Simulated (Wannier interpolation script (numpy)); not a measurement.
# LuN: spin Hall effect against filling

LuN in the cubic space group Fm3̄m, with a = 4.766 Å. The run is a PBE calculation with spin–orbit coupling in the unnamed code; Wannier functions (5 × 5 × 5 k-points) carry it to the 90 × 90 × 90 points of the sum, with Fermi occupations at 300 K. The component σ^z_xy gives the flow along x of spin along z when the field points along y; the unit is (ħ/e) S/cm, and numbers given in ħ/2e are twice as large. In this cubic crystal one number holds for every such set of perpendicular axes, up to the sign.

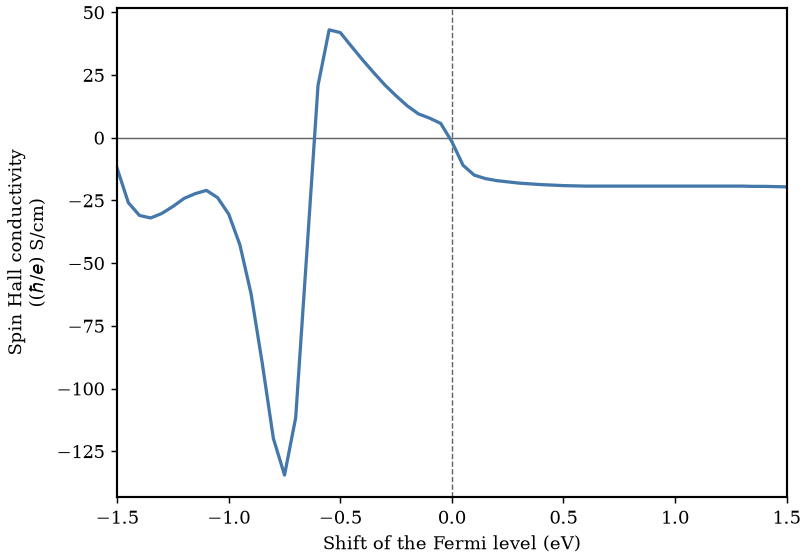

The spin Hall conductivity of the neutral crystal, at zero shift, is −2 (ħ/e) S/cm. A shift by up to 0.1 eV either way takes it anywhere between −15 and 8 (ħ/e) S/cm. The sign changes at about −0.60 and 0 eV. The curve lies farthest from zero at −0.75 eV, with −134 (ħ/e) S/cm. The curve passes so near zero there that another potential could turn the sign. Small kinks in the curve can come from the finite mesh. Moving along the axis means filling or emptying the same bands, so it only hints at what an alloy would do. Only the intrinsic part is computed, which comes from the bands of the perfect crystal; scattering at impurities adds to it in experiment.

Cost of the run (Wannier interpolation script, sums over meshes up to 90×90×90, PBE, spin-orbit, LuN, 2 atoms, k-mesh 5×5×5, cutoff 420 eV): 52 s of wall time on 4 threads of Intel Xeon Platinum 8488C (Sapphire Rapids), shared host. The earlier runs whose files it reads are not counted.
